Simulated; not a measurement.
# SiPH (singlet): from Hartree-Fock to the top rungs at distance Si1–P2 = 2.125 Å, 6-31G

How much of the correlation energy of SiPH (singlet) does each wave-function method recover here?

The runs use an electronic-structure code, Gaussian basis; 6-31G, core rule «outside noble gas», up to 10 orbitals frozen.

Plan: UHF; CCSD(T) on RHF; CCSD(T) on UHF; BCCD(T) on RHF; CISD; CCSDT(Q) on RHF; CCSDT(Q) on UHF; CISDTQ; CCSDTQ on RHF; CASSCF and MRCISD+Q, 2 electrons in 2 orbitals; CASSCF and NEVPT2, 2 electrons in 2 orbitals; CASSCF and MRCISD+Q, 10 electrons in 9 orbitals; CASSCF and NEVPT2, 10 electrons in 9 orbitals; Full CI.

19 further runs of the same task are left out: 1 for a known fault of the program, 15 that didn't finish, 3 set aside as unsound or not needed.

## 1. What is computed

The geometry derives from a PBE0/def2-TZVP stationary point (not a proven minimum). One bond is set to the value named and the two fragments are kept rigid.

3 atoms, charge 0, spin multiplicity 1.

Atoms are counted from 1 here; the program's logs count them from 0.

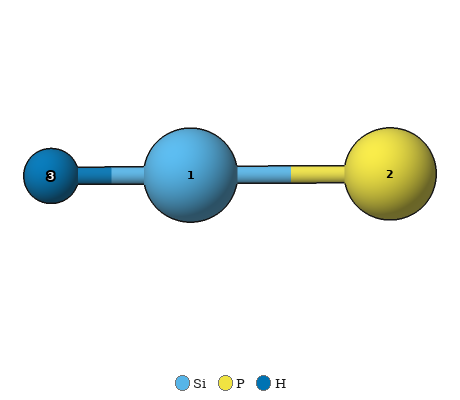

The structure; colours as in the key; atoms are numbered from 1 in the order of the file.

Geometry (Å):

```xyz
3

Si    0.0000    0.0000    0.2140
P     0.0000    0.0000   -1.9110
H     0.0000    0.0000    1.6970
```

In the tables R marks a restricted determinant and U an unrestricted one; 'valence' is the active space of 10 electrons in 9 orbitals; 'pair' is the active space of 2 electrons in 2 orbitals; energies count from the table's Hartree-Fock row.

## 2. UHF

in.yaml reads:

```yaml
crystal:
  periodic: [false, false, false]
  atoms:
    - {symbol: Si, position_ang: [0.000000, 0.000000, 0.214000]}
    - {symbol: P, position_ang: [0.000000, 0.000000, -1.911000]}
    - {symbol: H, position_ang: [0.000000, 0.000000, 1.697000]}
basis:
  gaussian: {orbitals: 6-31G}
magnetization: {spin_polarized: true, initial_magnetization: 0}
hamiltonian: {xc: hf}
output: {orbitals: {seedname: orbitals}}
```

Launch:

```console
$ dft run in.yaml --threads 1 --pin off --events-out ev --progress --plain --max-ram 2393MiB
```

What it wrote:

```text
Functional definition: HF
  name "HF"
  cite "Fock, Z. Phys. 61, 126 (1930) doi:10.1007/BF01340294"
  parent pbe
  exchange = exact_x
  correlation = 0
312 factors; integrals over basis functions are off by at most 1.8e-4 eV
mean field evaluation 1: about -17143.4055 eV, gradient 1.3e1 eV
mean field evaluation 2: about -17143.4085 eV, gradient 1.3e1 eV
mean field evaluation 4: about -17145.0358 eV, gradient 9.1e-1 eV
mean field evaluation 8: about -17145.0517 eV, gradient 5.6e-3 eV
mean field evaluation 16: about -17145.8741 eV, gradient 2.2e-1 eV
mean field evaluation 32: about -17145.6973 eV, gradient 2.1e0 eV
mean field evaluation 64: about -17145.8029 eV, gradient 1.3e0 eV
mean field -17145.87510706 eV, -630.0992882928 hartree, gradient 2.0e-5 eV, S^2 1.280394; 4 other end points of the search recorded, 0 dependent functions left out
reference -17145.87510706 eV, -630.0992882928 hartree; 15, 15 occupied and 13, 13 virtual orbitals, 312 factors
Total energy: -17145.87510706 eV, -630.0992882928 hartree
```

Run time: 0.36 s. Hardware: 1 thread of Arm Neoverse V2, shared host.

From the report: ⟨S²⟩ of the determinant 1.280 (pure singlet: 0.00). The determinant is far from a pure spin state, so its energy mixes those of several spin states (harmless only where they are near-degenerate, as at dissociation).

The unrestricted solution breaks the spin symmetry, so the restricted determinant is unstable here.

## 3. CCSD(T) on RHF

in.yaml, as its differences from that of step 2:

```diff
@@ -8,4 +8,3 @@
   gaussian: {orbitals: 6-31G}
-magnetization: {spin_polarized: true, initial_magnetization: 0}
-hamiltonian: {xc: hf}
-output: {orbitals: {seedname: orbitals}}
+magnetization: {spin_polarized: false}
+correlation: {method: ccsd_t, electrons: outside_noble_gas}
```

The command is unchanged.

What it wrote (excerpt; [...] marks lines left out):

```text
Functional definition: HF
  name "HF"
  cite "Fock, Z. Phys. 61, 126 (1930) doi:10.1007/BF01340294"
  parent pbe
[...]
312 factors; integrals over basis functions are off by at most 1.8e-4 eV
[...]
mean field -17145.05171135 eV, -630.0690290585 hartree, gradient 1.7e-6 eV, S^2 0.000000; 0 other end points of the search recorded, 0 dependent functions left out; unrestricted orbitals would lower it
10 core orbitals not correlated: weight in the atoms' cores, before any rotation towards them, 1.000 or more for the frozen orbitals, at most 0.000 for the correlated occupied ones
reference -17145.05171135 eV, -630.0690290585 hartree; 5, 5 occupied and 13, 13 virtual orbitals, 312 factors
second order -3.95721133 eV of doubles, -0.00000000 eV of singles
cycle   1  -3.76561252 eV  change    1.9e-1 eV  update   1.3e-1
[...]
cycle  10  -4.20609289 eV  change   -4.6e-6 eV  update   6.5e-6
perturbative correction -0.17427140 eV, -0.0064043559 hartree
Total energy: -17149.43207564 eV, -630.2300044771 hartree
```

It took 0.27 s on 1 thread of Arm Neoverse V2, shared host.

From the report: correlation -4.3804 eV; T1 0.028; largest double amplitude 0.18.

## 4. CCSD(T) on UHF

in.yaml, as its differences from that of step 3:

```diff
@@ -8,3 +8,3 @@
   gaussian: {orbitals: 6-31G}
-magnetization: {spin_polarized: false}
+magnetization: {spin_polarized: true, initial_magnetization: 0}
 correlation: {method: ccsd_t, electrons: outside_noble_gas}
```

Same command.

What it wrote (excerpt; [...] marks lines left out):

```text
Functional definition: HF
  name "HF"
  cite "Fock, Z. Phys. 61, 126 (1930) doi:10.1007/BF01340294"
  parent pbe
[...]
312 factors; integrals over basis functions are off by at most 1.8e-4 eV
[...]
mean field -17145.87510706 eV, -630.0992882928 hartree, gradient 2.9e-6 eV, S^2 1.280396; 14 other end points of the search recorded, 0 dependent functions left out
determinant -17145.87510706 eV, -630.0992882928 hartree, with singles and doubles -17149.19148184 eV, -630.2211628182 hartree
determinant -17143.29097127 eV, -630.0043230542 hartree, with singles and doubles -17146.05711738 eV, -630.1059770487 hartree
determinant -17142.61361488 eV, -629.9794306660 hartree, with singles and doubles -17145.41455114 eV, -630.0823631750 hartree
determinant -17145.13558637 eV, -630.0721114088 hartree, with singles and doubles -17149.30214413 eV, -630.2252295823 hartree
determinant -17145.05171135 eV, -630.0690290585 hartree, with singles and doubles -17149.25813393 eV, -630.2236122372 hartree
10 core orbitals not correlated: weight in the atoms' cores, before any rotation towards them, 1.000 or more for the frozen orbitals, at most 0.000 for the correlated occupied ones
reference -17145.87510706 eV, -630.0992882928 hartree; 5, 5 occupied and 13, 13 virtual orbitals, 312 factors
second order -1.97798685 eV of doubles, -0.00000000 eV of singles
cycle   1  -3.32105675 eV  change   -4.7e-3 eV  update   6.1e-3
[...]
cycle  12  -3.36052082 eV  change   -3.7e-7 eV  update   1.6e-6
perturbative correction -0.12408297 eV, -0.0045599652 hartree
WARN: the results are in doubt because among natural orbitals full CI differs from the method by -0.094 eV
Total energy: -17149.35971086 eV, -630.2273451205 hartree
In doubt: among natural orbitals full CI differs from the method by -0.094 eV
```

Run time: 1.8 s. Hardware: 1 thread of Arm Neoverse V2, shared host.

From the report: ⟨S²⟩ of the determinant 1.280 (pure singlet: 0.00); correlation -3.4846 eV; T1 0.130; largest double amplitude 0.21. The determinant is far from a pure spin state, so its energy mixes those of several spin states (harmless only where they are near-degenerate, as at dissociation). Mind the lines of doubt at the end of the log.

## 5. BCCD(T) on RHF

in.yaml, as its differences from that of step 4:

```diff
@@ -8,3 +8,3 @@
   gaussian: {orbitals: 6-31G}
-magnetization: {spin_polarized: true, initial_magnetization: 0}
-correlation: {method: ccsd_t, electrons: outside_noble_gas}
+magnetization: {spin_polarized: false}
+correlation: {method: bccd_t, electrons: outside_noble_gas}
```

The command is unchanged.

What it wrote (excerpt; [...] marks lines left out):

```text
Functional definition: HF
  name "HF"
  cite "Fock, Z. Phys. 61, 126 (1930) doi:10.1007/BF01340294"
  parent pbe
[...]
312 factors; integrals over basis functions are off by at most 1.8e-4 eV
[...]
mean field -17145.05171135 eV, -630.0690290585 hartree, gradient 1.7e-6 eV, S^2 0.000000; 0 other end points of the search recorded, 0 dependent functions left out; unrestricted orbitals would lower it
10 core orbitals not correlated: weight in the atoms' cores, before any rotation towards them, 1.000 or more for the frozen orbitals, at most 0.000 for the correlated occupied ones
reference -17145.05171135 eV, -630.0690290585 hartree; 5, 5 occupied and 13, 13 virtual orbitals, 312 factors
second order -3.95721133 eV of doubles, -0.00000000 eV of singles
cycle   1  -3.73496097 eV  change    2.2e-1 eV  update   1.3e-1
[...]
cycle  11  -4.17949879 eV  change   -6.6e-6 eV  update   4.8e-6
perturbative correction -0.20180700 eV, -0.0074162703 hartree
Total energy: -17149.43301713 eV, -630.2300390765 hartree
```

It took 0.33 s on 1 thread of Arm Neoverse V2, shared host.

From the report: correlation -4.3813 eV; largest double amplitude 0.18.

## 6. CISD

in.yaml, as its differences from that of step 5:

```diff
@@ -8,3 +8,2 @@
   gaussian: {orbitals: 6-31G}
-magnetization: {spin_polarized: false}
-correlation: {method: bccd_t, electrons: outside_noble_gas}
+correlation: {active_space: {ras: {orbitals: [5, 0, 13], electrons: 10, max_holes: 2, max_particles: 2}, fixed_orbitals: true}}
```

Launched as before.

What it wrote:

```text
Functional definition: HF
  name "HF"
  cite "Fock, Z. Phys. 61, 126 (1930) doi:10.1007/BF01340294"
  parent pbe
  exchange = exact_x
  correlation = 0
312 factors; integrals over basis functions are off by at most 1.8e-4 eV
mean field evaluation 1: about -17143.4055 eV, gradient 1.8e1 eV
mean field evaluation 2: about -17143.4085 eV, gradient 1.8e1 eV
mean field evaluation 4: about -17145.0358 eV, gradient 1.3e0 eV
mean field evaluation 8: about -17145.0517 eV, gradient 5.2e-2 eV
mean field -17145.05171135 eV, -630.0690290585 hartree, gradient 1.7e-6 eV, S^2 0.000000; 0 other end points of the search recorded, 0 dependent functions left out
reference -17145.05171135 eV, -630.0690290585 hartree; 15, 15 occupied and 13, 13 virtual orbitals, 312 factors
state -17148.82112455 eV, -630.2075524389 hartree
Total energy: -17148.82112455 eV, -630.2075524389 hartree
```

Run time: 0.48 s. Hardware: 1 thread of Arm Neoverse V2, shared host.

From the report: 1,764 determinants.

## 7. CCSDT(Q) on RHF

in.yaml, as its differences from that of step 6:

```diff
@@ -8,2 +8,3 @@
   gaussian: {orbitals: 6-31G}
-correlation: {active_space: {ras: {orbitals: [5, 0, 13], electrons: 10, max_holes: 2, max_particles: 2}, fixed_orbitals: true}}
+magnetization: {spin_polarized: false}
+correlation: {method: ccsdt_q, electrons: outside_noble_gas}
```

Launched as before.

What it wrote (excerpt; [...] marks lines left out):

```text
Functional definition: HF
  name "HF"
  cite "Fock, Z. Phys. 61, 126 (1930) doi:10.1007/BF01340294"
  parent pbe
[...]
544 factors; integrals over basis functions are off by at most 3.3e-8 eV
[...]
mean field -17145.05186253 eV, -630.0690346146 hartree, gradient 1.8e-6 eV, S^2 0.000000; 0 other end points of the search recorded, 0 dependent functions left out; unrestricted orbitals would lower it
10 core orbitals not correlated: weight in the atoms' cores, before any rotation towards them, 1.000 or more for the frozen orbitals, at most 0.000 for the correlated occupied ones
reference -17145.05186253 eV, -630.0690346146 hartree; 5, 5 occupied and 13, 13 virtual orbitals, 544 factors
second order -3.95724546 eV of doubles, -0.00000000 eV of singles
cycle   1  -3.76558946 eV  change    1.9e-1 eV  update   1.5e-1
[...]
cycle  16  -4.39998421 eV  change    3.4e-7 eV  update   2.2e-7
perturbative correction -0.05061893 eV, -0.0018602112 hartree
Total energy: -17149.50246567 eV, -630.2325912631 hartree
```

Run time: 0.78 s. Hardware: 1 thread of Arm Neoverse V2, shared host.

From the report: correlation -4.4506 eV; T1 0.024; largest double amplitude 0.19.

## 8. CCSDT(Q) on UHF

in.yaml, as its differences from that of step 7:

```diff
@@ -8,3 +8,3 @@
   gaussian: {orbitals: 6-31G}
-magnetization: {spin_polarized: false}
+magnetization: {spin_polarized: true, initial_magnetization: 0}
 correlation: {method: ccsdt_q, electrons: outside_noble_gas}
```

The command is unchanged.

What it wrote (excerpt; [...] marks lines left out):

```text
Functional definition: HF
  name "HF"
  cite "Fock, Z. Phys. 61, 126 (1930) doi:10.1007/BF01340294"
  parent pbe
[...]
544 factors; integrals over basis functions are off by at most 3.3e-8 eV
[...]
mean field -17145.87520618 eV, -630.0992919355 hartree, gradient 1.4e-6 eV, S^2 1.280368; 14 other end points of the search recorded, 0 dependent functions left out
determinant -17145.87520618 eV, -630.0992919355 hartree, with singles and doubles -17149.19159916 eV, -630.2211671294 hartree
determinant -17143.29111042 eV, -630.0043281678 hartree, with singles and doubles -17146.05724230 eV, -630.1059816397 hartree
determinant -17142.61373467 eV, -629.9794350682 hartree, with singles and doubles -17145.41465235 eV, -630.0823668944 hartree
determinant -17145.13573405 eV, -630.0721168359 hartree, with singles and doubles -17149.30224031 eV, -630.2252331167 hartree
determinant -17145.05186253 eV, -630.0690346146 hartree, with singles and doubles -17149.25822975 eV, -630.2236157586 hartree
10 core orbitals not correlated: weight in the atoms' cores, before any rotation towards them, 1.000 or more for the frozen orbitals, at most 0.000 for the correlated occupied ones
reference -17145.87520618 eV, -630.0992919355 hartree; 5, 5 occupied and 13, 13 virtual orbitals, 544 factors
second order -1.97802631 eV of doubles, -0.00000000 eV of singles
cycle   1  -2.33307504 eV  change   -3.6e-1 eV  update   1.1e-1
[...]
cycle  21  -3.55482922 eV  change    1.0e-6 eV  update   3.2e-7
perturbative correction -0.04544182 eV, -0.0016699561 hartree
Total energy: -17149.47547722 eV, -630.2315994560 hartree
```

Run time: 4.8 s. Hardware: 1 thread of Arm Neoverse V2, shared host.

From the report: ⟨S²⟩ of the determinant 1.280 (pure singlet: 0.00); correlation -3.6003 eV; T1 0.139; largest double amplitude 0.23. The determinant is far from a pure spin state, so its energy mixes those of several spin states (harmless only where they are near-degenerate, as at dissociation).

## 9. CISDTQ

in.yaml, as its differences from that of step 8:

```diff
@@ -8,3 +8,2 @@
   gaussian: {orbitals: 6-31G}
-magnetization: {spin_polarized: true, initial_magnetization: 0}
-correlation: {method: ccsdt_q, electrons: outside_noble_gas}
+correlation: {active_space: {ras: {orbitals: [5, 0, 13], electrons: 10, max_holes: 4, max_particles: 4}, fixed_orbitals: true}}
```

Launched as before.

What it wrote:

```text
Functional definition: HF
  name "HF"
  cite "Fock, Z. Phys. 61, 126 (1930) doi:10.1007/BF01340294"
  parent pbe
  exchange = exact_x
  correlation = 0
312 factors; integrals over basis functions are off by at most 1.8e-4 eV
mean field evaluation 1: about -17143.4055 eV, gradient 1.8e1 eV
mean field evaluation 2: about -17143.4085 eV, gradient 1.8e1 eV
mean field evaluation 4: about -17145.0358 eV, gradient 1.3e0 eV
mean field evaluation 8: about -17145.0517 eV, gradient 5.2e-2 eV
mean field -17145.05171135 eV, -630.0690290585 hartree, gradient 1.7e-6 eV, S^2 0.000000; 0 other end points of the search recorded, 0 dependent functions left out
reference -17145.05171135 eV, -630.0690290585 hartree; 15, 15 occupied and 13, 13 virtual orbitals, 312 factors
state -17149.43691813 eV, -630.2301824354 hartree
Total energy: -17149.43691813 eV, -630.2301824354 hartree
```

It took 2 s on 1 thread of Arm Neoverse V2, shared host.

From the report: 276,306 determinants.

## 10. CCSDTQ on RHF

in.yaml, as its differences from that of step 9:

```diff
@@ -8,2 +8,3 @@
   gaussian: {orbitals: 6-31G}
-correlation: {active_space: {ras: {orbitals: [5, 0, 13], electrons: 10, max_holes: 4, max_particles: 4}, fixed_orbitals: true}}
+magnetization: {spin_polarized: false}
+correlation: {method: ccsdtq, electrons: outside_noble_gas}
```

Launched as before.

What it wrote (excerpt; [...] marks lines left out):

```text
Functional definition: HF
  name "HF"
  cite "Fock, Z. Phys. 61, 126 (1930) doi:10.1007/BF01340294"
  parent pbe
[...]
544 factors; integrals over basis functions are off by at most 3.3e-8 eV
[...]
mean field -17145.05186253 eV, -630.0690346146 hartree, gradient 1.8e-6 eV, S^2 0.000000; 0 other end points of the search recorded, 0 dependent functions left out; unrestricted orbitals would lower it
10 core orbitals not correlated: weight in the atoms' cores, before any rotation towards them, 1.000 or more for the frozen orbitals, at most 0.000 for the correlated occupied ones
reference -17145.05186253 eV, -630.0690346146 hartree; 5, 5 occupied and 13, 13 virtual orbitals, 544 factors
second order -3.95724546 eV of doubles, -0.00000000 eV of singles
cycle   1  -3.76558896 eV  change    1.9e-1 eV  update   1.5e-1
[...]
cycle  17  -4.44111748 eV  change   -2.4e-7 eV  update   2.4e-7
Total energy: -17149.49298001 eV, -630.2322426715 hartree
```

Wall time 6.5 s (1 thread of Arm Neoverse V2, shared host).

From the report: correlation -4.4411 eV; T1 0.024; largest double amplitude 0.19.

## 11. CASSCF and MRCISD+Q, 2 electrons in 2 orbitals

in.yaml, as its differences from that of step 10:

```diff
@@ -8,3 +8,2 @@
   gaussian: {orbitals: 6-31G}
-magnetization: {spin_polarized: false}
-correlation: {method: ccsdtq, electrons: outside_noble_gas}
+correlation: {method: fic_mrcisd_q, electrons: outside_noble_gas, active_space: {window: {electrons: 2, orbitals: 2}}}
```

Launched as before.

What it wrote (excerpt; [...] marks lines left out):

```text
Functional definition: HF
  name "HF"
  cite "Fock, Z. Phys. 61, 126 (1930) doi:10.1007/BF01340294"
  parent pbe
[...]
312 factors; integrals over basis functions are off by at most 1.8e-4 eV
[...]
mean field -17145.05171135 eV, -630.0690290585 hartree, gradient 1.7e-6 eV, S^2 0.000000; 0 other end points of the search recorded, 0 dependent functions left out; unrestricted orbitals would lower it
reference -17145.05171135 eV, -630.0690290585 hartree; 15, 15 occupied and 13, 13 virtual orbitals, 312 factors
state -17145.81889402 eV, -630.0972225017 hartree
contracted CI cycle   1: correlation 0.00000000 eV, 0.0000000000 hartree, residual 1.05e1 eV
contracted CI cycle   2: correlation -2.85340022 eV, -0.1048605241 hartree, residual 2.76e0 eV
contracted CI cycle   3: correlation -3.12660569 eV, -0.1149006397 hartree, residual 9.22e-1 eV
contracted CI cycle   4: correlation -3.15922782 eV, -0.1160994808 hartree, residual 3.60e-1 eV
contracted CI cycle   5: correlation -3.16384223 eV, -0.1162690572 hartree, residual 1.27e-1 eV
contracted CI cycle   6: correlation -3.16438859 eV, -0.1162891359 hartree, residual 4.15e-2 eV
contracted CI cycle   7: correlation -3.16444612 eV, -0.1162912500 hartree, residual 1.35e-2 eV
contracted CI cycle   8: correlation -3.16445265 eV, -0.1162914901 hartree, residual 3.98e-3 eV
contracted CI cycle   9: correlation -3.16445318 eV, -0.1162915094 hartree, residual 1.20e-3 eV
contracted CI cycle  10: correlation -3.16445323 eV, -0.1162915114 hartree, residual 4.44e-4 eV
state -17145.81889402 eV, -630.0972225017 hartree; corrected -17149.40136940 eV, -630.2288760436 hartree
Total energy: -17149.40136940 eV, -630.2288760436 hartree
```

Wall time 0.54 s (1 thread of Arm Neoverse V2, shared host).

From the report: 4 determinants; active occupations 1.83, 0.17.

## 12. CASSCF and NEVPT2, 2 electrons in 2 orbitals

in.yaml, as its differences from that of step 11:

```diff
@@ -8,2 +8,2 @@
   gaussian: {orbitals: 6-31G}
-correlation: {method: fic_mrcisd_q, electrons: outside_noble_gas, active_space: {window: {electrons: 2, orbitals: 2}}}
+correlation: {method: sc_nevpt2, electrons: outside_noble_gas, active_space: {window: {electrons: 2, orbitals: 2}}}
```

The command is unchanged.

What it wrote:

```text
Functional definition: HF
  name "HF"
  cite "Fock, Z. Phys. 61, 126 (1930) doi:10.1007/BF01340294"
  parent pbe
  exchange = exact_x
  correlation = 0
312 factors; integrals over basis functions are off by at most 1.8e-4 eV
mean field evaluation 1: about -17143.4055 eV, gradient 1.8e1 eV
mean field evaluation 2: about -17143.4085 eV, gradient 1.8e1 eV
mean field evaluation 4: about -17145.0358 eV, gradient 1.3e0 eV
mean field evaluation 8: about -17145.0517 eV, gradient 5.2e-2 eV
mean field -17145.05171135 eV, -630.0690290585 hartree, gradient 1.7e-6 eV, S^2 0.000000; 0 other end points of the search recorded, 0 dependent functions left out; unrestricted orbitals would lower it
reference -17145.05171135 eV, -630.0690290585 hartree; 15, 15 occupied and 13, 13 virtual orbitals, 312 factors
state -17145.81889402 eV, -630.0972225017 hartree
state -17145.81889402 eV, -630.0972225017 hartree; corrected -17148.81399903 eV, -630.2072905807 hartree
Total energy: -17148.81399903 eV, -630.2072905807 hartree
```

Run time: 0.42 s. Hardware: 1 thread of Arm Neoverse V2, shared host.

From the report: 4 determinants; active occupations 1.83, 0.17.

[end of part 1 of 2]
